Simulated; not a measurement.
# Majority and minority states of EuSn₃

EuSn₃, cubic, space group Pm3̄m (No. 221), with a = 4.764 Å. Computed with LDA+U (a plane-wave cutoff of 420 eV and 8 × 8 × 8 k-points); the density of states was taken on 10 × 10 × 10 k-points. An effective U acts on Eu f (6 eV). Moments: Eu 6.9 μB, on a single atom of the cell. Other orders can lie lower.

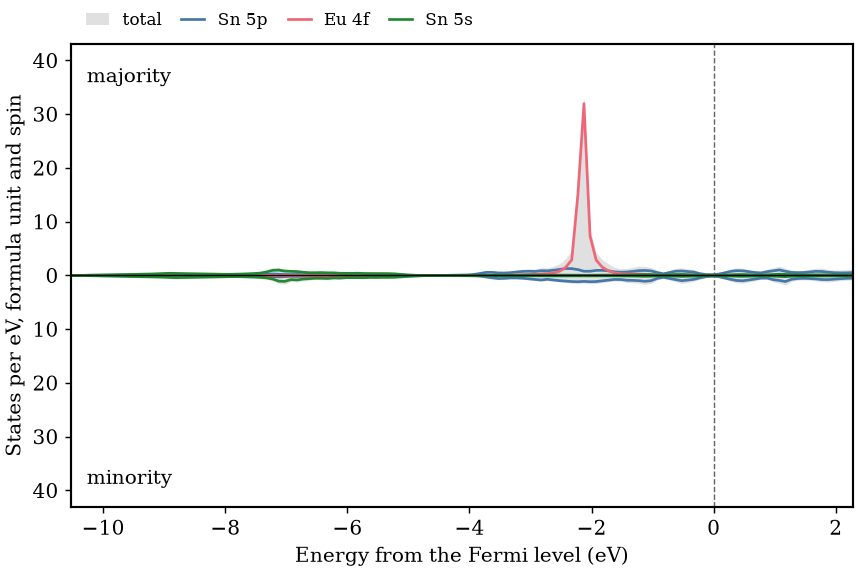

Filled majority states outnumber filled minority ones by 7.03 per formula unit: that is the net spin moment in μB. At the Fermi level the two spins have 0.30 (majority) and 0.26 (minority) states per eV and formula unit.

The run has no spin–orbit coupling, which matters for Sn. The structure is taken as given: this run doesn't tell whether it is the form that the compound takes at room conditions.

Run time: 37 s on 4 threads of Arm Neoverse V1, shared host (SCF, states at listed k-points, bands and DOS, LDA+U, spin-polarised, EuSn3, 4 atoms, k-mesh 8×8×8, cutoff 420 eV, dense mesh 10×10×10).
